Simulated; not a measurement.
# Neighbours in Mg, shell by shell

Mg in the tetragonal space group I4/mmm, with a = 3.225 Å and c = 4.184 Å. The picture shows the structure after relaxing cell and atoms with LDA.

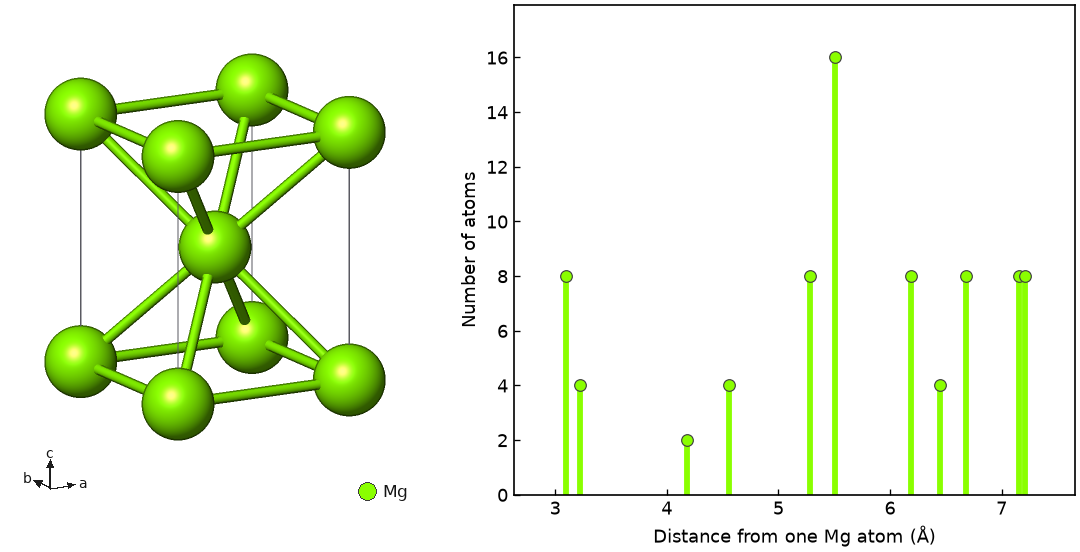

Counting outward from one Mg, the atoms come in shells: 8 Mg at 3.09 Å, 4 Mg at 3.22 Å, 2 Mg at 4.18 Å and 4 Mg at 4.56 Å. A pair distribution function has its peaks at these distances, each broadened by the atoms' motion.

| distance (Å) | element | atoms |
| --- | --- | --- |
| 3.095 | Mg | 8 |
| 3.225 | Mg | 4 |
| 4.184 | Mg | 2 |
| 4.561 | Mg | 4 |
| 5.283 | Mg | 8 |
| 5.511 | Mg | 16 |
| 6.189 | Mg | 8 |
| 6.450 | Mg | 4 |
| 6.678 | Mg | 8 |
| 7.154 | Mg | 8 |
| 7.211 | Mg | 8 |

Mg normally takes another structure (P6₃/mmc).

The underlying crystal structure is not the ambient form of Mg, or its cell was measured under non-ambient conditions.

Measured cost: 6.8 s on 4 threads of Arm Neoverse V1, shared host (cell relaxation, LDA, Mg, 1 atom, k-mesh 16×16×16, cutoff 420 eV).
